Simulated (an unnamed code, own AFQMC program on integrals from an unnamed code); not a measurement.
# SiNH2 (doublet): AFQMC on the coupled-cluster ladder at distance Si1–N2 = 1.507 Å, cc-pVDZ

How near does AFQMC come to the top of the ladder for SiNH2 (doublet)?

Computed with the unnamed code, Gaussian basis, and an in-house AFQMC program on its integrals; all values are calculated. Level: cc-pVDZ, frozen cores.

The runs, in order: PBE (unrestricted); r2SCAN (unrestricted); PBE0 (unrestricted); B3LYP (unrestricted); wB97M-V (unrestricted); B2PLYP (unrestricted); CCSD(T) on UHF; CCSDT(Q) on UHF; Phaseless AFQMC, CISD trial on UHF; Phaseless AFQMC, single-determinant trial on UHF; Free-projection AFQMC, CISD trial on UHF.

## 1. What is computed

The geometry derives from a PBE0/def2-TZVP stationary point (not a proven minimum). One bond is set to the value named and the two fragments are kept rigid.

4 atoms, charge 0, spin multiplicity 2.

Atoms are counted from 1 here; the program's logs count them from 0.

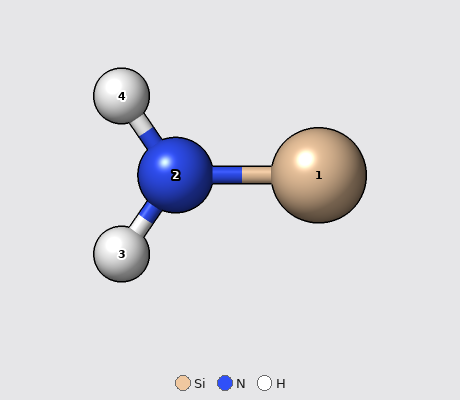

The structure; silicon light orange, nitrogen blue, hydrogen white; atoms are numbered from 1 in the order of the file.

## 2. PBE (unrestricted)

Input file in.yaml:

```yaml
crystal:
  periodic: [false, false, false]
  atoms:
    - {symbol: Si, position_ang: [0.000000, 0.000000, 0.573437]}
    - {symbol: N, position_ang: [0.000000, 0.000000, -0.933563]}
    - {symbol: H, position_ang: [0.000000, 0.834992, -1.502626]}
    - {symbol: H, position_ang: [0.000000, -0.834993, -1.502626]}
basis:
  gaussian: {orbitals: cc-pVDZ}
magnetization: {spin_polarized: true, initial_magnetization: 1}
hamiltonian: {xc: {name: PBE}}
output: {orbitals: {seedname: orbitals}}
```

The run is started by

```sh
> dft run in.yaml --threads 1 --pin off --events-out ev --progress --plain --max-ram 1382MiB
```

What it wrote:

```text
Functional definition: PBE
  name "PBE"
  cite "Perdew, Burke & Ernzerhof, Phys. Rev. Lett. 77, 3865 (1996) doi:10.1103/PhysRevLett.77.3865"
  parent pbe
  parameter kappa = 0.804
  parameter beta = 0.06672455060314922
  exchange = pbe_x(kappa = kappa, mu = beta*pi^2/3)
  correlation = pbe_c(beta = beta)
552 factors; their error is unknown
mean field evaluation 1: about -9383.8047 eV, gradient 4.5e1 eV
mean field evaluation 2: about -9347.9444 eV, gradient 8.7e1 eV
mean field evaluation 4: about -9391.8503 eV, gradient 4.0e0 eV
mean field evaluation 8: about -9391.9587 eV, gradient 2.5e-2 eV
mean field evaluation 16: about -9390.4574 eV, gradient 4.7e0 eV
mean field -9391.95871093 eV, -345.1481165285 hartree, gradient 3.0e-5 eV, S^2 0.755081; 0 other end points of the search recorded, 0 dependent functions left out
reference -9391.95873794 eV, -345.1481175210 hartree; 12, 11 occupied and 30, 31 virtual orbitals, 552 factors
Total energy: -9391.95873794 eV, -345.1481175210 hartree
```

Run time: 0.48 s. Hardware: 1 thread of Intel Xeon 6975P-C (Granite Rapids), shared host.

From the report: ⟨S²⟩ of the determinant 0.755 (pure doublet: 0.75).

## 3. r2SCAN (unrestricted)

Edit in.yaml of step 2 so:

```diff
@@ -10,3 +10,2 @@
 magnetization: {spin_polarized: true, initial_magnetization: 1}
-hamiltonian: {xc: {name: PBE}}
-output: {orbitals: {seedname: orbitals}}
+hamiltonian: {xc: {name: r2SCAN}}
```

The command is unchanged.

What it wrote:

```text
Functional definition: r2SCAN
  name "r2SCAN"
  cite "Furness, Kaplan, Ning, Perdew & Sun, J. Phys. Chem. Lett. 11, 8208 (2020) doi:10.1021/acs.jpclett.0c02405"
  cite "Furness, Kaplan, Ning, Perdew & Sun, J. Phys. Chem. Lett. 11, 9248 (2020) doi:10.1021/acs.jpclett.0c03077"
  parent r2scan
  parameter k0 = 0.174
  parameter k1 = 0.065
  parameter a1 = 4.9479
  exchange = r2scan_x(k0 = k0, k1 = k1, a1 = a1)
  correlation = r2scan_c
552 factors; their error is unknown
mean field evaluation 1: about -9389.5167 eV, gradient 4.1e1 eV
mean field evaluation 2: about -9365.8694 eV, gradient 7.4e1 eV
mean field evaluation 4: about -9396.2509 eV, gradient 2.6e0 eV
mean field evaluation 8: about -9396.2825 eV, gradient 1.4e-2 eV
mean field evaluation 16: about -9394.7163 eV, gradient 4.7e0 eV
mean field -9396.28252700 eV, -345.3070138383 hartree, gradient 3.3e-5 eV, S^2 0.759001; 0 other end points of the search recorded, 0 dependent functions left out
reference -9396.28253574 eV, -345.3070141592 hartree; 12, 11 occupied and 30, 31 virtual orbitals, 552 factors
Total energy: -9396.28253574 eV, -345.3070141592 hartree
```

Run time: 1.2 s. Hardware: 1 thread of Intel Xeon 6975P-C (Granite Rapids), shared host.

From the report: ⟨S²⟩ of the determinant 0.759 (pure doublet: 0.75).

## 4. PBE0 (unrestricted)

Edit in.yaml of step 3 so:

```diff
@@ -10,2 +10,3 @@
 magnetization: {spin_polarized: true, initial_magnetization: 1}
-hamiltonian: {xc: {name: r2SCAN}}
+hamiltonian: {xc: {name: PBE0}}
+output: {orbitals: {seedname: orbitals}}
```

The command is unchanged.

What it wrote:

```text
Functional definition: PBE0
  name "PBE0"
  cite "Adamo & Barone, J. Chem. Phys. 110, 6158 (1999) doi:10.1063/1.478522"
  cite "Perdew, Burke & Ernzerhof, Phys. Rev. Lett. 77, 3865 (1996) doi:10.1103/PhysRevLett.77.3865"
  parent pbe
  parameter a = 0.25
  parameter kappa = 0.804
  parameter beta = 0.06672455060314922
  exchange = (1 - a)*pbe_x(kappa = kappa, mu = beta*pi^2/3) + a*exact_x
  correlation = pbe_c(beta = beta)
407 factors; integrals over basis functions are off by at most 1.3e-3 eV
mean field evaluation 1: about -9387.5073 eV, gradient 3.7e1 eV
mean field evaluation 2: about -9378.2353 eV, gradient 5.5e1 eV
mean field evaluation 4: about -9392.7653 eV, gradient 1.1e0 eV
mean field evaluation 8: about -9392.8559 eV, gradient 1.8e-2 eV
mean field evaluation 16: about -9392.8559 eV, gradient 6.8e-5 eV
mean field -9392.85592391 eV, -345.1810884972 hartree, gradient 6.8e-5 eV, S^2 0.757057; 1 other end points of the search recorded, 0 dependent functions left out
reference -9392.85594422 eV, -345.1810892438 hartree; 12, 11 occupied and 30, 31 virtual orbitals, 407 factors
Total energy: -9392.85594422 eV, -345.1810892438 hartree
```

It took 0.63 s on 1 thread of Intel Xeon 6975P-C (Granite Rapids), shared host.

From the report: ⟨S²⟩ of the determinant 0.757 (pure doublet: 0.75).

## 5. B3LYP (unrestricted)

Edit in.yaml of step 4 so:

```diff
@@ -10,3 +10,2 @@
 magnetization: {spin_polarized: true, initial_magnetization: 1}
-hamiltonian: {xc: {name: PBE0}}
-output: {orbitals: {seedname: orbitals}}
+hamiltonian: {xc: {name: B3LYP}}
```

Same command.

What it wrote, shortened:

```text
Functional definition: B3LYP
  name "B3LYP"
  cite "Stephens, Devlin, Chabalowski & Frisch, J. Phys. Chem. 98, 11623 (1994) doi:10.1021/j100096a001"
  cite "Becke, Phys. Rev. A 38, 3098 (1988) doi:10.1103/PhysRevA.38.3098"
  cite "Lee, Yang & Parr, Phys. Rev. B 37, 785 (1988) doi:10.1103/PhysRevB.37.785"
  cite "Vosko, Wilk & Nusair, Can. J. Phys. 58, 1200 (1980) doi:10.1139/p80-159"
[...]
407 factors; integrals over basis functions are off by at most 1.3e-3 eV
[...]
mean field -9398.45052803 eV, -345.3866864066 hartree, gradient 3.2e-5 eV, S^2 0.754749; 1 other end points of the search recorded, 0 dependent functions left out
reference -9398.45070522 eV, -345.3866929182 hartree; 12, 11 occupied and 30, 31 virtual orbitals, 407 factors
Total energy: -9398.45070522 eV, -345.3866929182 hartree
```

Run time: 0.63 s. Hardware: 1 thread of Intel Xeon 6975P-C (Granite Rapids), shared host.

From the report: ⟨S²⟩ of the determinant 0.755 (pure doublet: 0.75).

## 6. wB97M-V (unrestricted)

Edit in.yaml of step 5 so:

```diff
@@ -10,2 +10,3 @@
 magnetization: {spin_polarized: true, initial_magnetization: 1}
-hamiltonian: {xc: {name: B3LYP}}
+hamiltonian: {xc: {name: wB97M-V}}
+output: {orbitals: {seedname: orbitals}}
```

Same command.

What it wrote, shortened:

```text
Functional definition: wB97M-V
  name "wB97M-V"
  cite "Mardirossian & Head-Gordon, J. Chem. Phys. 144, 214110 (2016) doi:10.1063/1.4952647"
  cite "Becke, J. Chem. Phys. 107, 8554 (1997) doi:10.1063/1.475007"
  cite "Vydrov & Van Voorhis, J. Chem. Phys. 133, 244103 (2010) doi:10.1063/1.3521275"
  # Of w^i u^j: cxij and so on, Table III.
[...]
  gx(w, u) = 1 - cx + cx01*u + cx10*w
  gss(w, u) = css00 + css04*u^4 + css10*w + css20*w^2 + css43*w^4*u^3
  gos(w, u) = cos00 + cos10*w + (cos20 + cos21*u)*w^2 + (cos60 + cos61*u)*w^6
[...]
      + integral(e_c_pw_mod_opposite_spin*gos(b97_w_opposite, b97_u_opposite)) + vv10(b, c)
407 factors; integrals over basis functions are off by at most 1.3e-3 eV
133 factors; integrals over basis functions are off by at most 8.3e-6 eV
[...]
mean field -9396.76662391 eV, -345.3248040714 hartree, gradient 2.9e-5 eV, S^2 0.751762; 1 other end points of the search recorded, 0 dependent functions left out
reference -9396.76665253 eV, -345.3248051234 hartree; 12, 11 occupied and 30, 31 virtual orbitals, 407 factors
Total energy: -9396.76665253 eV, -345.3248051234 hartree
```

Run time: 2.3 s. Hardware: 1 thread of Intel Xeon 6975P-C (Granite Rapids), shared host.

From the report: ⟨S²⟩ of the determinant 0.752 (pure doublet: 0.75).

## 7. B2PLYP (unrestricted)

Edit in.yaml of step 6 so:

```diff
@@ -10,3 +10,3 @@
 magnetization: {spin_polarized: true, initial_magnetization: 1}
-hamiltonian: {xc: {name: wB97M-V}}
-output: {orbitals: {seedname: orbitals}}
+hamiltonian: {xc: {name: B2PLYP}}
+correlation: {electrons: outside_noble_gas}
```

The command is unchanged.

What it wrote, shortened:

```text
Functional definition: B2PLYP
  name "B2PLYP"
  cite "Grimme, J. Chem. Phys. 124, 034108 (2006) doi:10.1063/1.2148954"
  cite "Becke, Phys. Rev. A 38, 3098 (1988) doi:10.1103/PhysRevA.38.3098"
  cite "Lee, Yang & Parr, Phys. Rev. B 37, 785 (1988) doi:10.1103/PhysRevB.37.785"
[...]
407 factors; integrals over basis functions are off by at most 1.3e-3 eV
[...]
mean field -9390.83419311 eV, -345.1067912606 hartree, gradient 4.5e-6 eV, S^2 0.759033; 2 other end points of the search recorded, 0 dependent functions left out
6 core orbitals not correlated: weight in the atoms' cores, before any rotation towards them, 1.000 or more for the frozen orbitals, at most 0.000 for the correlated occupied ones
reference -9390.83430562 eV, -345.1067953956 hartree; 6, 5 occupied and 30, 31 virtual orbitals, 407 factors
second order -7.88889886 eV of doubles, -0.00000000 eV of singles
Total energy: -9392.96430832 eV, -345.1850715507 hartree
```

Wall time 0.69 s (1 thread of Intel Xeon 6975P-C (Granite Rapids), shared host).

From the report: ⟨S²⟩ of the determinant 0.759 (pure doublet: 0.75).

## 8. CCSD(T) on UHF

Edit in.yaml of step 7 so:

```diff
@@ -10,3 +10,2 @@
 magnetization: {spin_polarized: true, initial_magnetization: 1}
-hamiltonian: {xc: {name: B2PLYP}}
-correlation: {electrons: outside_noble_gas}
+correlation: {method: ccsd_t, electrons: outside_noble_gas, hamiltonian_folder: ham}
```

Launched as before.

What it wrote, shortened:

```text
Functional definition: HF
  name "HF"
  cite "Fock, Z. Phys. 61, 126 (1930) doi:10.1007/BF01340294"
  parent pbe
[...]
407 factors; integrals over basis functions are off by at most 1.3e-3 eV
[...]
mean field -9373.88087555 eV, -344.4837683319 hartree, gradient 4.7e-6 eV, S^2 0.771179; 5 other end points of the search recorded, 0 dependent functions left out
determinant -9373.88087555 eV, -344.4837683319 hartree, with singles and doubles -9380.96218709 eV, -344.7440017310 hartree
determinant -9372.62288574 eV, -344.4375380590 hartree, with singles and doubles -9379.64492651 eV, -344.6955932977 hartree
6 core orbitals not correlated: weight in the atoms' cores, before any rotation towards them, 1.000 or more for the frozen orbitals, at most 0.000 for the correlated occupied ones
reference -9373.88087555 eV, -344.4837683319 hartree; 6, 5 occupied and 30, 31 virtual orbitals, 407 factors
second order -6.38553526 eV of doubles, -0.00000000 eV of singles
cycle   1  -7.08120136 eV  change    1.1e-4 eV  update   4.8e-4
[...]
cycle   6  -7.08121122 eV  change   -4.0e-6 eV  update   1.7e-6
perturbative correction -0.18693841 eV, -0.0068698600 hartree
Total energy: -9381.14902518 eV, -344.7508679043 hartree
```

Wall time 0.81 s (1 thread of Intel Xeon 6975P-C (Granite Rapids), shared host).

From the report: ⟨S²⟩ of the determinant 0.771 (pure doublet: 0.75); correlation -7.2681 eV; T1 0.016; largest double amplitude 0.09.

This run also writes the integrals to the folder ham.

[end of part 1 of 2]
